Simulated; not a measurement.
# An interface of Si2Ni on Si, part 2 of 3

This session takes Si and sets out to strain Si2Ni to the base's plane, then build the interface, and read its line-up and energy.

DFT PBE, scalar-relativistic, plane waves, PAW.

**6. The interface relaxed**

The COD entry's cell or inner coordinates are ideal or old and differ from later refinements, so a difference from it is no clean test against experiment.

Contents of input.yaml:

```yaml
crystal:
  lattice:
    - [3.8677060743, 0.0, 0.0]
    - [-1.9338530371, 3.3495317147, 0.0]
    - [0.0, 0.0, 16.3517730798]
  atoms:
    - { symbol: Si, position: [0.3333333333, 0.6666666667, 0.0305777237] }
    - { symbol: Si, position: [0.0, 1.0, 0.0788594723] }
    - { symbol: Si, position: [0.0, 1.0, 0.223704718] }
    - { symbol: Si, position: [-0.3333333333, 1.3333333333, 0.2719864666] }
    - { symbol: Si, position: [-0.3333333333, 1.3333333333, 0.4168317123] }
    - { symbol: Si, position: [-0.6666666667, 1.6666666667, 0.4651134608] }
    - { symbol: Si, position: [-0.6666666667, 1.6666666667, 0.6045478811] }
    - { symbol: Ni, position: [-1.0000746965, 1.0000746965, 0.6520729186] }
    - { symbol: Si, position: [-0.3334827264, 1.3334827264, 0.6995979562] }
    - { symbol: Si, position: [-1.0012155447, 2.0012155447, 0.7960932284] }
    - { symbol: Ni, position: [-1.3346235745, 1.3346235745, 0.8436182659] }
    - { symbol: Si, position: [-0.6680316044, 1.6680316044, 0.8911433035] }
basis:
  ecutwfc: 420
kpoints:
  mp_grid: { grid: [9, 9, 2] }
hamiltonian:
  xc: pbe
scf:
  occupations: { method: gaussian, width: 0.1 }
output:
  forces: true
  stress: true
  eigenvalues: true
  populations: true
  write_density: true
  write_potential: true
  elf: true
  volumetric_format: npy
relax:
  adjacent_minimum: "off"
  f_tol: 0.02
  max_steps: 70
  cell: { fix: [a, b, gamma, alpha, beta], stress_tol: 0.15 }
```

Launch:

```sh
$ dft run input.yaml --threads 4 --pin off --max-ram 10240MiB --backend cpu --events-out ev --progress --plain --runs-dir out
```

Output:

```text
Warning: RAYON_NUM_THREADS=4 ignored (pool sized by the plan → 4); use --threads N
Engine: dft, aarch64-unknown-linux-gnu
Pseudopotentials: kind: paw
Pseudopotential: Si, paw, valence charge 4, recommended cutoff 420 eV (normal), Si.paw
Pseudopotential: Ni, paw, valence charge 18, recommended cutoff 420 eV (normal), Ni.paw
Functional definition: PBE
  parameter kappa = 0.804
  parameter beta = 0.06672455060314922
  exchange = pbe_x(kappa = kappa, mu = beta*pi^2/3)
  correlation = pbe_c(beta = beta)
Crystal: 12 atoms, lattice volume = 211.837 Å³
Basis set: ecut = 420 eV, 4171 PW (Γ), exchange–correlation on 54×54×240 points (8 copies of the dense FFT grid, shifted against one another)
Bands: 50, of which v1, the nominal top of the filled ones, is band 38 counted from 1 (37 counted from 0)
Symmetry: 2 space group operations
Space group: Cm (ITA 8), of the structure as read, at distance tolerance 6.0e-5 Å
k-points: 50 of 162 (time reversal used)
Non-local potential: Si, projectors of the file, l = 0: 2, l = 1: 2, l = 2: 2
Non-local potential: Ni, projectors of the file, l = 0: 3, l = 1: 2, l = 2: 3, l = 3: 1
PAW form: soft (Blöchl's): semilocal exchange-correlation on the pseudo side does not see the compensation charge
PAW one-centre angular grid: Si, 110 points (default); XC on 64 Gauss nodes
PAW one-centre angular grid: Ni, 590 points (default); XC on 64 Gauss nodes
Initial density: superposition of atomic densities (neutral atoms: chi_scale 0, normalization atom), corrected by the library's trained network
Initial wavefunctions: pseudopotential atomic-orbital guess
Functional: x = pbe(κ = 0.804, μ = 0.2195149727645171), c = pbe(β = 0.06672455060314922)
SCF iter   1: F=—  HF=-18038.901284 eV  |F-HF|=—  |Δ(HF+E_count)|=         —  Δρ=2.15e-3  dr2=1.02e-1  ethr=1.77e-3  ⟨swp⟩=7.4  Hψ=11504  notcnv=0  defer=17
preconditioner: auto → Kerker (q_TF=auto, 2.300 Å⁻¹)  [metal: Δε(μ)=0.078 eV  Ē_g=7.173 eV  σ=0.100 eV  W_gap=0.38  n_scr=52 (ndim 8)  ℏωp=19.8 eV  f_vac=0.000  D(μ)=1.63/eV (n_scr^D=6)]
SCF iter   2: F=—  HF=-18038.901333 eV  |F-HF|=—  |Δ(HF+E_count)|=   4.98e-5  Δρ=2.22e-3  dr2=8.03e-2  ethr=1.34e-4  ⟨swp⟩=1.1  Hψ=2904  notcnv=0  defer=17
SCF iter   3: F=—  HF=-18038.898807 eV  |F-HF|=—  |Δ(HF+E_count)|=   2.53e-3  Δρ=2.60e-3  dr2=3.30e-2  ethr=1.06e-4  ⟨swp⟩=1.6  Hψ=2423  notcnv=0  defer=17
SCF iter   4: F=—  HF=-18038.895898 eV  |F-HF|=—  |Δ(HF+E_count)|=   2.91e-3  Δρ=1.29e-3  dr2=1.03e-2  ethr=4.35e-5  ⟨swp⟩=1.1  Hψ=2256  notcnv=0  defer=17
SCF iter   5: F=—  HF=-18038.894999 eV  |F-HF|=—  |Δ(HF+E_count)|=   8.99e-4  Δρ=2.77e-4  dr2=2.12e-3  ethr=1.35e-5  ⟨swp⟩=1.3  Hψ=2303  notcnv=0  defer=17
SCF iter   6: F=—  HF=-18038.894851 eV  |F-HF|=—  |Δ(HF+E_count)|=   1.48e-4  Δρ=5.17e-4  dr2=5.54e-4  ethr=2.79e-6  ⟨swp⟩=2.0  Hψ=2596  notcnv=0  defer=17
SCF iter   7: F=—  HF=-18038.894806 eV  |F-HF|=—  |Δ(HF+E_count)|=   4.50e-5  Δρ=1.15e-4  dr2=4.56e-5  ethr=7.29e-7  ⟨swp⟩=1.2  Hψ=2313  notcnv=0  defer=17
SCF iter   8: F=—  HF=-18038.894790 eV  |F-HF|=—  |Δ(HF+E_count)|=   1.59e-5  Δρ=4.58e-5  dr2=9.05e-6  ethr=6.00e-8  ⟨swp⟩=2.1  Hψ=3121  notcnv=0  defer=52
SCF iter   9: F=—  HF=-18038.894789 eV  |F-HF|=—  |Δ(HF+E_count)|=   1.00e-6  Δρ=4.43e-5  dr2=3.25e-6  ethr=1.19e-8  ⟨swp⟩=2.1  Hψ=3149  notcnv=0  defer=52
SCF iter  10: F=—  HF=-18038.894788 eV  |F-HF|=—  |Δ(HF+E_count)|=   3.98e-7  Δρ=8.61e-6  dr2=1.73e-7  ethr=4.28e-9  ⟨swp⟩=2.0  Hψ=2951  notcnv=0  defer=52
SCF iter  11: F=-18038.894788 eV  HF=-18038.894788 eV  |F-HF|=1.65e-8  |Δ(HF+E_count)|=   5.69e-9  Δρ=4.26e-6  dr2=3.43e-8  ethr=1.32e-10  ⟨swp⟩=15.5  Hψ=18520  notcnv=0
SCF 1 converged in 11 iterations: F = -18038.894788 eV  dr2 = 3.43e-8
relax step   1: F+E_penalty+E_count = -18038.89478833 eV  Δ(F+E_penalty+E_count) = +0.000e0 eV  max|allowed force component| = 9.950e-1 eV/Å  Δτ_max = 0.0000 Å  P = -1.573 GPa  Ω = 211.837 Å³  fix = [a, b, alpha, beta, gamma]  reactions: a -2.544, b -2.544 GPa; alpha +0.008, beta -0.008, gamma +1.464 GPa/rad  (11 SCF iters, dr2 threshold 1.00e-7 eV, accepted)
[... from here on, the SCF cycles and remarks between the steps are left out ...]
relax step   2: F+E_penalty+E_count = -18039.09811267 eV  Δ(F+E_penalty+E_count) = -2.033e-1 eV  max|allowed force component| = 5.506e-1 eV/Å  Δτ_max = 0.0635 Å  P = -1.118 GPa  Ω = 211.419 Å³  energy of the carried Pulay correction = +7.412e-5 eV  fix = [a, b, alpha, beta, gamma]  reactions: a -1.653, b -1.653 GPa; alpha +0.003, beta -0.003, gamma +0.950 GPa/rad  (6 SCF iters, dr2 threshold 1.20e-6 eV, accepted)
relax step   3: F+E_penalty+E_count = -18039.21211524 eV  Δ(F+E_penalty+E_count) = -1.140e-1 eV  max|allowed force component| = 1.469e-1 eV/Å  Δτ_max = 0.0933 Å  P = -0.228 GPa  Ω = 210.812 Å³  energy of the carried Pulay correction = +1.818e-4 eV  fix = [a, b, alpha, beta, gamma]  reactions: a -0.296, b -0.296 GPa; alpha -0.006, beta +0.006, gamma +0.175 GPa/rad  (10 SCF iters, dr2 threshold 1.20e-6 eV, accepted)
relax step   4: F+E_penalty+E_count = -18039.21426017 eV  Δ(F+E_penalty+E_count) = -2.145e-3 eV  max|allowed force component| = 1.207e-1 eV/Å  Δτ_max = 0.0227 Å  P = +0.084 GPa  Ω = 210.294 Å³  energy of the carried Pulay correction = +2.739e-4 eV  fix = [a, b, alpha, beta, gamma]  reactions: a -0.018, b -0.018 GPa; alpha -0.004, beta +0.004, gamma +0.013 GPa/rad  (8 SCF iters, dr2 threshold 1.20e-6 eV, accepted)
relax step   5: F+E_penalty+E_count = -18039.21507462 eV  Δ(F+E_penalty+E_count) = -8.144e-4 eV  max|allowed force component| = 9.861e-2 eV/Å  Δτ_max = 0.0097 Å  P = -0.125 GPa  Ω = 210.619 Å³  energy of the carried Pulay correction = +2.160e-4 eV  fix = [a, b, alpha, beta, gamma]  reactions: a -0.102, b -0.102 GPa; alpha -0.003, beta +0.003, gamma +0.061 GPa/rad  (7 SCF iters, dr2 threshold 9.10e-7 eV, accepted)
relax step   6: F+E_penalty+E_count = -18039.21639558 eV  Δ(F+E_penalty+E_count) = -1.321e-3 eV  max|allowed force component| = 2.168e-2 eV/Å  Δτ_max = 0.0101 Å  P = -0.105 GPa  Ω = 210.520 Å³  energy of the carried Pulay correction = +2.337e-4 eV  fix = [a, b, alpha, beta, gamma]  reactions: a -0.164, b -0.164 GPa; alpha -0.002, beta +0.002, gamma +0.095 GPa/rad  (8 SCF iters, dr2 threshold 6.08e-7 eV, accepted)
relax step   7: F+E_penalty+E_count = -18039.21648314 eV  Δ(F+E_penalty+E_count) = -8.756e-5 eV  max|allowed force component| = 1.815e-3 eV/Å  Δτ_max = 0.0022 Å  P = -0.112 GPa  Ω = 210.558 Å³  energy of the carried Pulay correction = +2.269e-4 eV  fix = [a, b, alpha, beta, gamma]  reactions: a -0.167, b -0.167 GPa; alpha -0.001, beta +0.001, gamma +0.097 GPa/rad  (7 SCF iters, dr2 threshold 2.94e-8 eV, accepted)
relax step   8: F+E_penalty+E_count = -18039.21629405 eV  Δ(F+E_penalty+E_count) = +1.891e-4 eV  max|allowed force component| = 1.799e-3 eV/Å  Δτ_max = 0.0000 Å  P = -0.113 GPa  Ω = 210.558 Å³  fix = [a, b, alpha, beta, gamma]  reactions: a -0.167, b -0.167 GPa; alpha -0.001, beta +0.001, gamma +0.097 GPa/rad  stress off target by 6.01e-3 GPa on what of the cell is left free  SCF on the basis re-selected at this cell (its energy is not comparable with the rows above)  (6 SCF iters)
basis re-selected at this cell: Δ(F+E_penalty+E_count) = +1.891e-4 eV, ΔP = -0.001 GPa vs the last step (what re-selecting the basis moved, of the pressure what is left beyond the Pulay correction that the steps carried, after the strain that the cell walked since its last selection, with what the two solves' SCF thresholds leave and, on support functions, any second-order correction that the steps lacked; it is no measure of the basis error at this ecutwfc). This SCF's stress stands 6.01e-3 GPa from its target on what of the cell is left free (relax.cell.stress_tol is 1.50e-1 GPa) and its largest allowed force component is 1.80e-3 eV/Å (relax.f_tol is 2.00e-2 eV/Å): within both
SCF converged after 6 iterations
Free energy (F): -18039.216294 eV
Harris-Foulkes:  -18039.216294 eV  (|F-HF|=2.76e-10)
Internal energy: -18039.208555 eV  (E = F + TS)
E sigma→0 (E₀):  -18039.212425 eV
Entropy (-TS):   -0.007739 eV (-0.645 meV/atom)
Fermi energy:    8.259689 eV
--- Per-component energies (eV) ---
  E_band       = -843.380404
  E_kinetic    = 978.774887
  E_local      = -21209.612290  (includes V_loc(G=0)·N_el)
  E_nonlocal   = 1519.018350
  E_hartree    = 9815.440121
  E_xc         = -726.142361
  E_vxc        = -692.690238  (∫ρ·V_xc dr)
  E_paw        = -8383.586275  (= ΣΔE_a)
  E_vpaw       = -1069.755145  (= ΣTr[D̂ρ^β])
  E_aug_tail   = 0.001029  (compensation charges beyond the density's cutoff)
  E_ewald      = -33.102017
  E_smearing   = -0.007739  (= −TS)
  E_closure    = -0.000000  (closes the sum)
  Σ components = -18039.216294   (vs F -18039.216294, Δ=0.00e0)
--- Forces (eV/Å), atoms counted from 1 ---
  atom   1  Si     0.00000490    -0.00000283    -0.00020157
  atom   2  Si    -0.00000864     0.00000499    -0.00097679
  atom   3  Si     0.00001205    -0.00000695    -0.00012532
  atom   4  Si    -0.00003555     0.00002053     0.00011318
  atom   5  Si     0.00002089    -0.00001206     0.00097952
  atom   6  Si     0.00005072    -0.00002928     0.00019557
  atom   7  Si    -0.00009253     0.00005342    -0.00177692
  atom   8  Ni    -0.00011244     0.00006492     0.00116312
  atom   9  Si    -0.00018649     0.00010767     0.00019514
  atom  10  Si     0.00019208    -0.00011090    -0.00020284
  atom  11  Ni     0.00014176    -0.00008184    -0.00116439
  atom  12  Si     0.00001295    -0.00000748     0.00179910
  max |Σ_I F_I| component: 2.19e-6 eV/Å
--- Stress (GPa, compression-positive) ---
       -0.167112      -0.000111      -0.001760
       -0.000111      -0.167240       0.001016
       -0.001760       0.001016      -0.006011
  P = ⅓ Tr σ = -0.1135 GPa (-1.135 kbar)
--- Band table (eV; the first three rows and the last of 50) ---
  k-point 0: bands = ["-95.6819", "-95.6819", "-56.1770", "-56.1770", "-56.1767", "-56.1767", "-55.8989", "-55.8978", "-4.5567", "-3.5827", "-3.4801", "-2.5234", "-2.1323", "0.7964", "1.4364", "3.5801", "3.5810", "3.6334", "3.7518", "3.7523", "3.9421", "5.5019", "5.5024", "5.6972", "5.6976", "5.8570", "6.1781", "6.9268", "6.9270", "7.2703", "7.2704", "7.6906", "7.6907", "8.1848", "8.4334", "8.4340", "9.2481", "9.5516", "9.5522", "9.6207", "9.6765", "10.2771", "10.2772", "10.3164", "10.3998", "10.5429", "10.7649", "10.7657", "10.9508", "10.9510"]
[... 3 lines left out ...]
--- Relaxed structure (7 steps of the walk, 7 accepted, 1 SCFs on fresh bases) ---
  F+E_penalty+E_count = -18039.21629405 eV   max|allowed force component| = 1.799e-3 eV/Å   (the final SCF, on the basis selected at the relaxed cell)
  cell:  # Å, volume = 210.5583 Å³
    - [3.867706074280925, -1.101283082770743e-11, 2.305730938943421e-81]
    - [-1.9338530371, 3.3495317147220254, -4.1947144685793096e-81]
    - [9.748100908501196e-81, -1.4849724920735154e-80, 16.253046308959323]
  atoms:
    - { symbol: Si, position: [0.33296924043071696, 0.6670307595692833, 0.029647548082739558] }
    - { symbol: Si, position: [-0.000361476685269535, 1.0003614766852695, 0.07780825848256989] }
    - { symbol: Si, position: [-0.00034212785106313426, 1.0003421278510634, 0.22359468647256972] }
    - { symbol: Si, position: [-0.3336724310025626, 1.333672431002563, 0.27209661509376865] }
    - { symbol: Si, position: [-0.3336610435084816, 1.333661043508482, 0.417882981323193] }
    - { symbol: Si, position: [-0.6669920042476271, 1.6669920042476274, 0.466043632939123] }
    - { symbol: Si, position: [-0.6669320654351516, 1.666932065435152, 0.6108635945966167] }
    - { symbol: Ni, position: [-1.0002589829102855, 1.0002589829102855, 0.6610352019024807] }
    - { symbol: Si, position: [-0.3335932473816221, 1.333593247381622, 0.6909514738781479] }
    - { symbol: Si, position: [-1.0004186493851346, 2.0004186493851344, 0.8047396995738793] }
    - { symbol: Ni, position: [-1.3337532257802756, 1.3337532257802747, 0.8346559276229204] }
    - { symbol: Si, position: [-0.6670787994432423, 1.667078799443243, 0.8848274874319911] }
--- Löwdin populations: 12 sites ---
  site symbol       q [e]
     0     Si      3.9585
     1     Si      3.9631
     2     Si      3.9592
     3     Si      3.9592
     4     Si      3.9631
     5     Si      3.9585
     6     Si      4.0757
     7     Ni     17.5138
     8     Si      4.0869
     9     Si      4.0869
    10     Ni     17.5138
    11     Si      4.0757
  spilling = 0.011650 (of n_electrons = 76.000000)
```

It took 2.6 min on 4 threads of Arm Neoverse V1, shared host; peak memory 0.82 GiB.

The steps of the relaxation:

```
step  energy from step 1 (eV/cell)  largest force component (eV/Å)  pressure (GPa)  volume (Å³)
   1                        0.0000                          0.9950           -1.57       211.84
   2                       -0.2033                          0.5506           -1.12       211.42
   3                       -0.3173                          0.1469           -0.23       210.81
   4                       -0.3195                          0.1207            0.08       210.29
   5                       -0.3203                          0.0986           -0.13       210.62
   6                       -0.3216                          0.0217           -0.11       210.52
   7                       -0.3217                          0.0018           -0.11       210.56
   8                       -0.3215                          0.0018           -0.11       210.56
```

Step 1 is the start. Step 8 repeats the geometry before it on a plane-wave basis chosen anew for that cell, so its energy need not be comparable with the rows above.

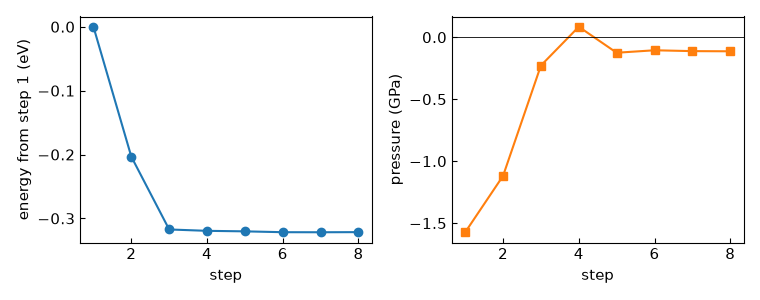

Energy and pressure along the relaxation.

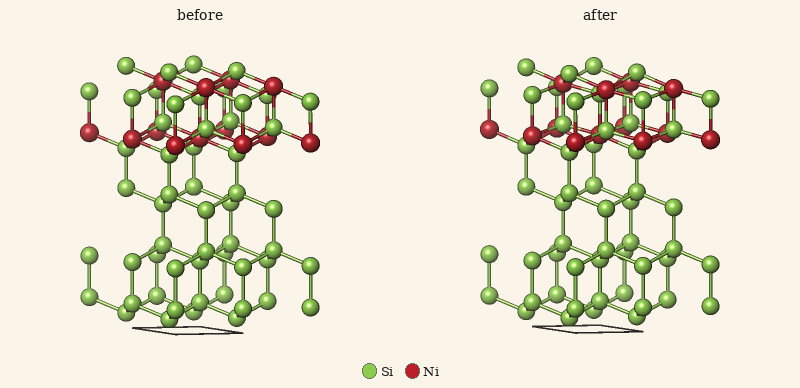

The structure before (left) and after (right) the relaxation, drawn at the same scale.

|  | before | after | change |
| --- | --- | --- | --- |
| a (Å) | 3.868 | 3.868 | 0.0 % |
| b (Å) | 3.868 | 3.868 | 0.0 % |
| c (Å) | 16.352 | 16.253 | -0.6 % |
| volume (Å³/atom) | 17.65 | 17.55 | -0.6 % |
| shortest distance (Å) | 2.280 | 2.285 | +0.2 % |
| space group (0.01 Å) | C2/m | P-3m1 | changed |

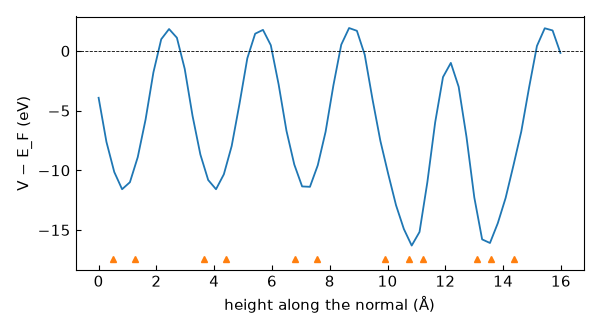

Plane-averaged electrostatic potential energy of an electron across the stack, counted from the Fermi level; triangles mark the atomic planes.

By site:

```csv
atom,Löwdin electrons
Si1,3.96
Si2,3.96
Si3,3.96
Si4,3.96
Si5,3.96
Si6,3.96
Si7,4.08
Ni8,17.51
Si9,4.09
Si10,4.09
Ni11,17.51
Si12,4.08
```

The Löwdin counts miss 0.89 of the 76 electrons, which the atomic orbitals do not span, so they are no charges.

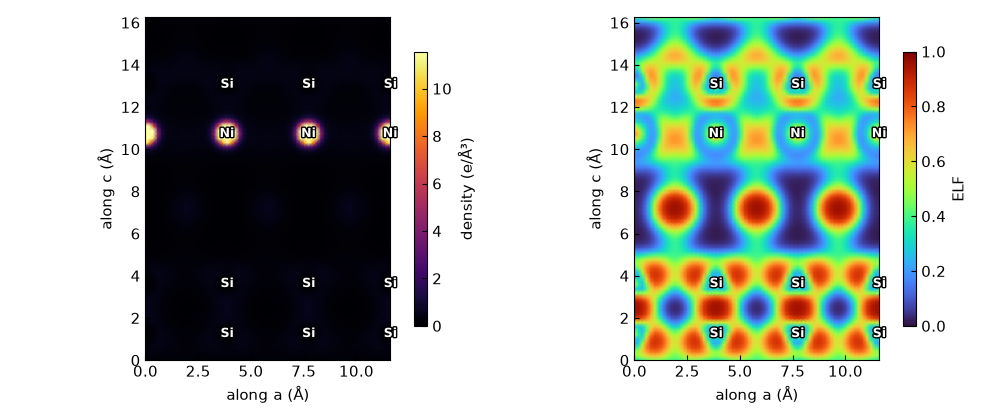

Density (left) and ELF (right) in a lattice plane of the grid's cell (edges 3.87 and 16.25 Å, at 0.000 of the third edge), which holds Si and Ni. Only atoms in the plane are labelled; the density scale stops at 11.56 e/Å³. Both are smooth fields of the valence electrons: close to the nuclei they are not physical.

Outside the cores ELF peaks at 0.95 on the Si–Si line, 1.2 Å from Si; 0.78 on the Si–Ni line, 0.9 Å from Si.

The plane's vectors are held, so a pressure remains.

**7. Line-up and energies**

```csv
quantity,value
distance across the interface (one of the two),2.35 Å
slope of the mean potential in base and film,"0.000, 0.000 eV/Å"
"excess energy, both interfaces",0.56 J/m²
```

**8. The interface cell**

6 atoms of Si2Ni (111) lie on 6 atoms of Si (111), repeated as a superlattice. The planes that meet are Si and Si at one interface, Si and Si at the other. The film is shifted by (0.5, 0.5) of the plane's vectors.

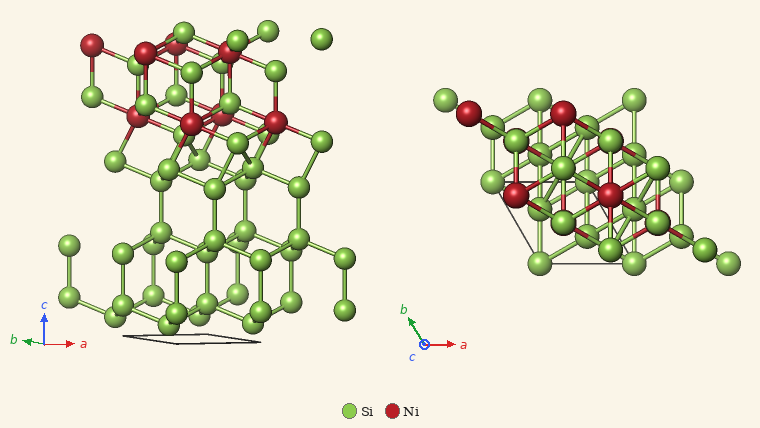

The stack as built, seen from the side (left, normal up) and from above (right); silicon green, nickel red. 2×2 surface cells are drawn, with atoms on the cell's edges repeated; the outline under the slab is one cell, and the vacuum is left out.

(Part 2 of 3 ends here.)
